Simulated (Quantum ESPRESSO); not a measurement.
# Monolayer H-MoSe2: surface electronic structure, part 5 of 5

Wanted: the bands by layer, the work function or ionisation potential, and valence spectra of monolayer H-MoSe2.

From the literature, measured:
- Band energy, valence band maximum at K minus that at Gamma: 0.44 eV (micro-ARPES; exfoliated monolayer, graphene cap, graphite support; 110 K; Monolayer on graphite with graphene cap; analyzer energy resolution about 50 meV). “Determination of band offsets, hybridization, and exciton binding in 2D semiconductor heterostructures”, 2017, pmc:5298850.
- Spin–orbit splitting, valence band splitting at K: 180 meV (ARPES (earlier work); monolayer MoSe2; rounded literature value quoted for comparison). Quoted in “Electronic Structure, Surface Doping, and Optical Response in Epitaxial WSe2 Thin Films”, 2016, arxiv:1603.06308.
- Band energy, top valence band at Gamma relative to Fermi level: -1.91 eV (ARPES, 70 eV photons; MBE-grown monolayer, no potassium doping; 40 K; Relative to Fermi level, which depends on doping and substrate; only differences between band energies compare with an ideal-crystal calculation). “Direct observation of the transition from indirect to direct bandgap in atomically thin epitaxial MoSe2”, 2014, arxiv:1401.3386.

Quantum ESPRESSO 7.5; DFT, PBEsol, plane waves, ultrasoft GBRV pseudopotentials, scalar-relativistic (the session's first sound run).

So far, gap on the k-mesh (eV): step 2 (relaxing the atoms) 1.50; step 3 (self-consistent run) 1.50; step 6 (with spin–orbit coupling: self-consistent run) 1.39.

**8. With spin–orbit coupling**

Level of this step: DFT, PBEsol, plane waves, norm-conserving PseudoDojo pseudopotentials, with spin-orbit coupling (Quantum ESPRESSO).

The bands are solved at chosen points on the fixed potential.

bands.in

```
&control
  calculation = 'bands'
  prefix = 'pes'
  outdir = './tmp'
  pseudo_dir = './pp'
  verbosity = 'high'
/
&system
  ibrav = 0
  nat = 3
  ntyp = 2
  ecutwfc = 86.0
  ecutrho = 344.0
  occupations = 'smearing'
  nbnd = 62
  smearing = 'fd'
  degauss = 0.00147
  noncolin = .true.
  lspinorb = .true.
/
&electrons
  conv_thr = 1.8e-08
  mixing_beta = 0.3
  electron_maxstep = 120
  mixing_mode = 'local-TF'
  diago_full_acc = .true.
/
ATOMIC_SPECIES
Se 78.9710 Se.upf
Mo 95.9500 Mo.upf
CELL_PARAMETERS angstrom
 3.292001890 0.000000000 0.000000000
 -1.646000940 2.850955940 0.000000000
 0.000000000 0.000000000 18.225536390
ATOMIC_POSITIONS crystal
Se 0.000000000 0.000000000 0.590462890
Mo 0.333333330 0.666666670 0.499942800
Se 0.000000000 0.000000000 0.409416980
K_POINTS crystal
61
 0.33333333 0.33333333 0.00000000 1
 0.31666667 0.31666667 0.00000000 1
 0.30000000 0.30000000 0.00000000 1
 0.28333333 0.28333333 0.00000000 1
 0.26666667 0.26666667 0.00000000 1
 0.25000000 0.25000000 0.00000000 1
 ! [... 53 more points ...]
 0.34166667 0.31666667 0.00000000 1
 0.33333333 0.33333333 0.00000000 1
```

The run is started by

```sh
> OMP_NUM_THREADS=1 mpirun -n 4 pw.x -nk 4 -in bands.in > bands.out
```

Log:

```text
[banner, memory and clock lines left out]
Program PWSCF v.7.5 starts

          URL

     Atomic positions and unit cell read from directory:
     ./tmp/pes.save/

     Message from routine setup:
     using ibrav=0 with symmetry is DISCOURAGED, use correct ibrav instead

     G-vector sticks info

     bravais-lattice index     =            0
     lattice parameter (alat)  =       6.2210  a.u.
     unit-cell volume          =    1154.3234 (a.u.)^3
     number of atoms/cell      =            3
     number of atomic types    =            2
     number of electrons       =        46.00
     number of Kohn-Sham states=           62
     kinetic-energy cutoff     =      86.0000  Ry
     charge density cutoff     =     344.0000  Ry
     Exchange-correlation= PBESOL
                           (   1   4  10   8   0   0   0)
     Non magnetic calculation with spin-orbit

     celldm(1)=   6.220982  celldm(2)=   0.000000  celldm(3)=   0.000000
     celldm(4)=   0.000000  celldm(5)=   0.000000  celldm(6)=   0.000000

     crystal axes: (cart. coord. in units of alat)
               a(1) = (   1.000000   0.000000   0.000000 )
               a(2) = (  -0.500000   0.866025   0.000000 )
               a(3) = (   0.000000   0.000000   5.536308 )

     reciprocal axes: (cart. coord. in units 2 pi/alat)
               b(1) = (  1.000000  0.577351 -0.000000 )
               b(2) = (  0.000000  1.154701  0.000000 )
               b(3) = (  0.000000 -0.000000  0.180626 )

     PseudoPot. # 1 for Se read from file:
     ./pp/Se.upf
     Pseudo is Norm-conserving + core correction, Zval = 16.0
     Generated using ONCVPSP code by D. R. Hamann
     Using radial grid of 1214 points, 10 beta functions with:
                l(1) =   0
                l(2) =   0
                l(3) =   1
                l(4) =   1
                l(5) =   1
                l(6) =   1
                l(7) =   2
                l(8) =   2
                l(9) =   2
               l(10) =   2

     PseudoPot. # 2 for Mo read from file:
     ./pp/Mo.upf
     Pseudo is Norm-conserving + core correction, Zval = 14.0
     Generated using ONCVPSP code by D. R. Hamann
     Using radial grid of 1640 points, 10 beta functions with:
                l(1) =   0
                l(2) =   0
                l(3) =   1
                l(4) =   1
                l(5) =   1
                l(6) =   1
                l(7) =   2
                l(8) =   2
                l(9) =   2
               l(10) =   2

     atomic species   valence    mass     pseudopotential
     Se               16.00    78.97100     Se( 1.00)
     Mo               14.00    95.95000     Mo( 1.00)

      6 Sym. Ops. (no inversion) found

                                    s                        frac. trans.

      isym =  1     identity

 cryst.   s( 1) = (     1          0          0      )
                  (     0          1          0      )
                  (     0          0          1      )

 cart.    s( 1) = (  1.0000000 -0.0000000  0.0000000 )
                  (  0.0000000  1.0000000  0.0000000 )
                  (  0.0000000  0.0000000  1.0000000 )

      isym =  2     120 deg rotation - cryst. axis [0,0,1]

 cryst.   s( 2) = (     0          1          0      )
                  (    -1         -1          0      )
                  (     0          0          1      )

 cart.    s( 2) = ( -0.5000000 -0.8660258  0.0000000 )
                  (  0.8660250 -0.5000000  0.0000000 )
                  (  0.0000000  0.0000000  1.0000000 )

      isym =  3     120 deg rotation - cryst. axis [0,0,-1]

 cryst.   s( 3) = (    -1         -1          0      )
                  (     1          0          0      )
                  (     0          0          1      )

 cart.    s( 3) = ( -0.5000000  0.8660258  0.0000000 )
                  ( -0.8660250 -0.5000000  0.0000000 )
                  (  0.0000000  0.0000000  1.0000000 )

      isym =  4     inv. 180 deg rotation - cart. axis [1,0,0]

 cryst.   s( 4) = (    -1          0          0      )
                  (     1          1          0      )
                  (     0          0          1      )

 cart.    s( 4) = ( -1.0000000  0.0000000  0.0000000 )
                  (  0.0000000  1.0000000  0.0000000 )
                  (  0.0000000  0.0000000  1.0000000 )

      isym =  5     inv. 180 deg rotation - cryst. axis [0,1,0]

 cryst.   s( 5) = (     1          1          0      )
                  (     0         -1          0      )
                  (     0          0          1      )

 cart.    s( 5) = (  0.5000000  0.8660258  0.0000000 )
                  (  0.8660250 -0.5000000  0.0000000 )
                  (  0.0000000  0.0000000  1.0000000 )

      isym =  6     inv. 180 deg rotation - cryst. axis [1,1,0]

 cryst.   s( 6) = (     0         -1          0      )
                  (    -1          0          0      )
                  (     0          0          1      )

 cart.    s( 6) = (  0.5000000 -0.8660258  0.0000000 )
                  ( -0.8660250 -0.5000000  0.0000000 )
                  (  0.0000000  0.0000000  1.0000000 )

   Cartesian axes

     site n.     atom                  positions (alat units)
         1        Se     tau(   1) = (   0.0000000   0.0000000   3.2689844  )
         2        Mo     tau(   2) = (  -0.0000000   0.5773500   2.7678373  )
         3        Se     tau(   3) = (   0.0000000   0.0000000   2.2666585  )

   Crystallographic axes

     site n.     atom                  positions (cryst. coord.)
         1        Se     tau(   1) = (  0.0000000  0.0000000  0.5904629  )
         2        Mo     tau(   2) = (  0.3333333  0.6666667  0.4999428  )
         3        Se     tau(   3) = (  0.0000000  0.0000000  0.4094170  )

     number of k points=    61  Fermi-Dirac smearing, width (Ry)=  0.0015
                       cart. coord. in units 2pi/alat
        k(    1) = (   0.3333333   0.5773505   0.0000000), wk =   0.0163934
        k(    2) = (   0.3166667   0.5484830   0.0000000), wk =   0.0163934
        k(    3) = (   0.3000000   0.5196155   0.0000000), wk =   0.0163934
        k(    4) = (   0.2833333   0.4907480   0.0000000), wk =   0.0163934
        k(    5) = (   0.2666667   0.4618804   0.0000000), wk =   0.0163934
        k(    6) = (   0.2500000   0.4330129   0.0000000), wk =   0.0163934
        k(    7) = (   0.2333333   0.4041454   0.0000000), wk =   0.0163934
        k(    8) = (   0.2166667   0.3752779   0.0000000), wk =   0.0163934
        k(    9) = (   0.2000000   0.3464103   0.0000000), wk =   0.0163934
        k(   10) = (   0.1833333   0.3175428   0.0000000), wk =   0.0163934
        k(   11) = (   0.1666667   0.2886753   0.0000000), wk =   0.0163934
[...]
k(   16) = (   0.0833333   0.1443376   0.0000000), wk =   0.0163934
[...]
cryst. coord.
[...]
k(   54) = (   0.3916667   0.2166667   0.0000000), wk =   0.0163934
        k(   55) = (   0.3833333   0.2333333   0.0000000), wk =   0.0163934
        k(   56) = (   0.3750000   0.2500000   0.0000000), wk =   0.0163934
        k(   57) = (   0.3666667   0.2666667   0.0000000), wk =   0.0163934
        k(   58) = (   0.3583333   0.2833333   0.0000000), wk =   0.0163934
        k(   59) = (   0.3500000   0.3000000   0.0000000), wk =   0.0163934
        k(   60) = (   0.3416667   0.3166667   0.0000000), wk =   0.0163934
        k(   61) = (   0.3333333   0.3333333   0.0000000), wk =   0.0163934

     Dense  grid:   124583 G-vectors     FFT dimensions: (  40,  40, 216)

     Dynamical RAM for                 wfc:      29.41 MB

     Dynamical RAM for     wfc (w. buffer):      29.41 MB

     Dynamical RAM for           str. fact:       3.80 MB

     Dynamical RAM for           local pot:       0.00 MB

     Dynamical RAM for          nlocal pot:      24.20 MB

     Dynamical RAM for                qrad:       7.80 MB

     Dynamical RAM for          rho,v,vnew:      54.45 MB

     Dynamical RAM for           G-vectors:       8.08 MB

     Dynamical RAM for          h,s,v(r/c):       0.70 MB

     Dynamical RAM for          <psi|beta>:       0.19 MB

     Dynamical RAM for                 psi:      58.83 MB

     Dynamical RAM for                hpsi:      58.83 MB

     Dynamical RAM for      wfcinit/wfcrot:      44.21 MB

     The potential is recalculated from file :
     ./tmp/pes.save/charge-density

     Starting wfcs are   56 randomized atomic wfcs +    6 random wfcs

     Band Structure Calculation
     Davidson diagonalization with overlap

     Computing kpt #:     1  of    16 on this pool

     Computing kpt #:     2  of    16 on this pool

     Computing kpt #:     3  of    16 on this pool

     Computing kpt #:     4  of    16 on this pool

     Computing kpt #:     5  of    16 on this pool

     Computing kpt #:     6  of    16 on this pool

     Computing kpt #:     7  of    16 on this pool

     Computing kpt #:     8  of    16 on this pool

     Computing kpt #:     9  of    16 on this pool

     Computing kpt #:    10  of    16 on this pool

     Computing kpt #:    11  of    16 on this pool

     Computing kpt #:    12  of    16 on this pool

     Computing kpt #:    13  of    16 on this pool

     Computing kpt #:    14  of    16 on this pool

     Computing kpt #:    15  of    16 on this pool

     Computing kpt #:    16  of    16 on this pool

     ethr =  3.91E-11,  avg # of iterations = 43.8

     End of band structure calculation

          k = 0.3333 0.5774 0.0000 ( 15507 PWs)   bands (ev):

   -59.7413 -59.7413 -47.0315 -47.0306 -47.0305 -47.0302 -46.9823 -46.9818
   -46.9817 -46.9803 -46.1467 -46.1460 -46.1459 -46.1457 -46.1080 -46.1068
   -46.1061 -46.1055 -46.0832 -46.0828 -46.0817 -46.0808 -35.6608 -35.6413
   -33.2113 -33.1712 -33.1526 -33.1390 -11.3542 -11.3054 -11.2284 -11.2256
    -4.3080  -4.1845  -3.7763  -3.6119  -3.2013  -3.1212  -2.5423  -2.5021
    -2.1526  -1.9550  -1.1951  -1.1689   0.8114   0.9970   2.3900   2.4117
     3.5515   3.5639   4.0231   4.1663   5.3865   5.4626   7.4653   7.5652
     7.7823   7.8019   9.9226   9.9494  10.7456  10.7829

          k = 0.3167 0.5485 0.0000 ( 15527 PWs)   bands (ev):

   -59.7414 -59.7414 -47.0315 -47.0307 -47.0305 -47.0302 -46.9823 -46.9818
   -46.9816 -46.9803 -46.1467 -46.1460 -46.1459 -46.1457 -46.1080 -46.1068
   -46.1061 -46.1055 -46.0832 -46.0828 -46.0817 -46.0808 -35.6604 -35.6411
   -33.2113 -33.1739 -33.1491 -33.1380 -11.3642 -11.3160 -11.2344 -11.2315
    -4.2923  -4.1691  -3.8407  -3.7151  -3.0801  -3.0394  -2.5319  -2.4912
    -2.1633  -1.9734  -1.1667  -1.1480   0.7871   0.9688   2.4236   2.4411
     3.5631   3.5760   3.9856   4.1279   5.3696   5.4448   7.4164   7.4926
     7.8943   7.9375   9.8641   9.8885  10.6194  10.6530

          k = 0.3000 0.5196 0.0000 ( 15531 PWs)   bands (ev):

   -59.7418 -59.7417 -47.0315 -47.0307 -47.0306 -47.0303 -46.9823 -46.9818
   -46.9816 -46.9803 -46.1468 -46.1460 -46.1459 -46.1458 -46.1080 -46.1067
[...]
8.0968   8.1579   9.7061   9.7251  10.3176  10.3397

          k = 0.2833 0.4907 0.0000 ( 15525 PWs)   bands (ev):

[...]
8.3225   8.3943   9.4907   9.5041   9.9709   9.9783

          k = 0.2667 0.4619 0.0000 ( 15541 PWs)   bands (ev):

[...]
8.5364   8.6089   9.2464   9.2546   9.6563   9.6686

          k = 0.2500 0.4330 0.0000 ( 15555 PWs)   bands (ev):

[...]
8.6421   8.6973   8.9848   8.9883   9.4811   9.5224

          k = 0.2333 0.4041 0.0000 ( 15561 PWs)   bands (ev):

[...]
8.5612   8.6115   8.7113   8.7114   9.4699   9.4997

          k = 0.2167 0.3753 0.0000 ( 15571 PWs)   bands (ev):

[...]
8.4285   8.4288   8.5795   8.6289   9.2956   9.2970

          k = 0.2000 0.3464 0.0000 ( 15559 PWs)   bands (ev):

[...]
8.1446   8.1451   8.8199   8.8419   9.0063   9.0123

          k = 0.1833 0.3175 0.0000 ( 15557 PWs)   bands (ev):

[...]
7.8652   7.8652   8.7015   8.7088   9.1033   9.1330

          k = 0.1667 0.2887 0.0000 ( 15539 PWs)   bands (ev):

[...]
7.5949   7.5954   8.4239   8.4276   9.3491   9.3808

          k = 0.1500 0.2598 0.0000 ( 15511 PWs)   bands (ev):

[...]
7.3389   7.3399   8.1649   8.1667   9.4669   9.5067

          k = 0.1333 0.2309 0.0000 ( 15533 PWs)   bands (ev):

[...]
7.1011   7.1025   7.9269   7.9274   9.3430   9.3512

          k = 0.1167 0.2021 0.0000 ( 15537 PWs)   bands (ev):

[...]
6.8850   6.8865   7.7093   7.7095   9.0776   9.0797

          k = 0.1000 0.1732 0.0000 ( 15523 PWs)   bands (ev):

[...]
6.6932   6.6945   7.5103   7.5107   8.7085   8.7136

          k = 0.0833 0.1443 0.0000 ( 15533 PWs)   bands (ev):

[...]
6.5278   6.5288   7.3260   7.3263   8.3316   8.3374

[...]
k = 0.3917 0.4763 0.0000 ( 15547 PWs)   bands (ev):

[...]
8.8625   8.9437   9.5588   9.5746  10.0240  10.0690

          k = 0.3833 0.4907 0.0000 ( 15545 PWs)   bands (ev):

[...]
8.6454   8.7213   9.6244   9.6417  10.1607  10.2032

          k = 0.3750 0.5052 0.0000 ( 15551 PWs)   bands (ev):

[...]
8.4386   8.5092   9.6915   9.7106  10.2938  10.3340

          k = 0.3667 0.5196 0.0000 ( 15535 PWs)   bands (ev):

[...]
8.2466   8.3112   9.7578   9.7788  10.4212  10.4599

          k = 0.3583 0.5340 0.0000 ( 15529 PWs)   bands (ev):

[...]
8.0742   8.1312   9.8198   9.8428  10.5396  10.5771

          k = 0.3500 0.5485 0.0000 ( 15519 PWs)   bands (ev):

[...]
7.9285   7.9749   9.8724   9.8972  10.6420  10.6791

          k = 0.3417 0.5629 0.0000 ( 15511 PWs)   bands (ev):

[...]
3.5551   3.5676   4.0143   4.1574   5.3819   5.4578   7.4399   7.5283
     7.8227   7.8538   9.9091   9.9353  10.7166  10.7537

          k = 0.3333 0.5774 0.0000 ( 15507 PWs)   bands (ev):

   -59.7413 -59.7413 -47.0315 -47.0306 -47.0305 -47.0302 -46.9823 -46.9818
   -46.9817 -46.9803 -46.1467 -46.1460 -46.1459 -46.1457 -46.1080 -46.1068
   -46.1061 -46.1055 -46.0832 -46.0828 -46.0817 -46.0808 -35.6608 -35.6413
   -33.2113 -33.1712 -33.1526 -33.1390 -11.3542 -11.3054 -11.2284 -11.2256
    -4.3080  -4.1845  -3.7763  -3.6119  -3.2013  -3.1212  -2.5423  -2.5021
    -2.1526  -1.9550  -1.1951  -1.1689   0.8114   0.9970   2.3900   2.4117
     3.5515   3.5639   4.0231   4.1663   5.3865   5.4626   7.4653   7.5652
     7.7823   7.8019   9.9226   9.9494  10.7456  10.7829

     XML data file, pseudopotentials, collected wavefunctions

                                        0.00s GPU  (     845 calls)
```

Run time: 6.5 min. Hardware: 4 MPI ranks of Arm Neoverse V2, shared host; 26 min of CPU time.

This step gave:

| Property | Result |
| --- | --- |
| gap on the path | 1.393 eV |
| least direct gap on the path | 1.393 eV |
| valence top on path | 0 eV |

The electronic bands at the labelled points (eV, zero at the valence-band maximum; v1 is the highest filled band, c1 the lowest empty one):

```tsv
point	v4	v3	v2	v1	c1	c2	c3	c4
K	-2.19	-2.17	-0.19	0.00	1.39	1.42	2.55	2.57
Γ	-1.18	-1.18	-0.32	-0.32	2.71	2.71	2.98	2.98
M	-0.83	-0.83	-0.71	-0.71	1.85	1.85	2.29	2.29
K	-2.19	-2.17	-0.19	0.00	1.39	1.42	2.55	2.57
```

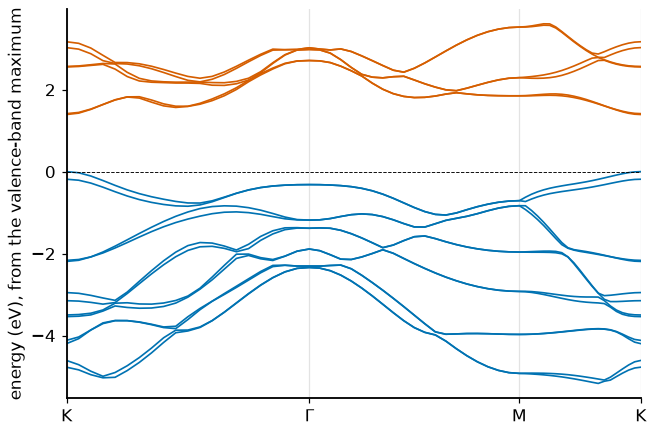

Electronic bands along the path; lines of filled and empty bands in two colours.

The path shows a direct gap of 1.39 eV (valence top at K, conduction bottom at K).

**9. What came out**

```
ionisation potential          : 5.41 eV
electron affinity (Kohn–Sham) : 3.91 eV
```

In words: The valence top of monolayer H-MoSe2 lies 5.41 eV below the vacuum and the lowest empty level 3.91 eV without spin–orbit coupling (5.32 and 3.93 eV with it). The gap on the path is direct at K; with spin–orbit coupling it is direct at K, 1.39 eV. Against experiment, the valence top at K less that at Γ, with spin–orbit coupling, is 0.32 eV here and 0.44 eV measured (“Determination of band offsets, hybridization, and exciton binding in 2D semiconductor heterostructures”, 2017, pmc:5298850), 0.12 eV lower in the calculation. Against experiment, the spin–orbit splitting of the valence top at K is 0.19 eV here and 0.18 eV measured (quoted in “Electronic Structure, Surface Doping, and Optical Response in Epitaxial WSe2 Thin Films”, 2016, arxiv:1603.06308), alike to 0.05 eV. The in-plane lattice is the parent's, not this functional's own, and band edges are sensitive to such strain. The affinity uses the Kohn–Sham gap, which is too small, so the true affinity is lower and the true ionisation potential usually higher.

[Logs are printed without paths, hosts, clocks, repeated set-up lines and the standing remarks that a program may print on its own settings, such as how far it seeks lower states.]

[Hosts, paths, dates, database ids (printed as entryN), source tags and the programs' standing remarks are cut or masked in the printed files.]

[Maps of the electrostatic potential energy from the unnamed code leave out the sawtooth potential of an applied field or a dipole correction, so their vacuum need not be flat; work functions include it.]
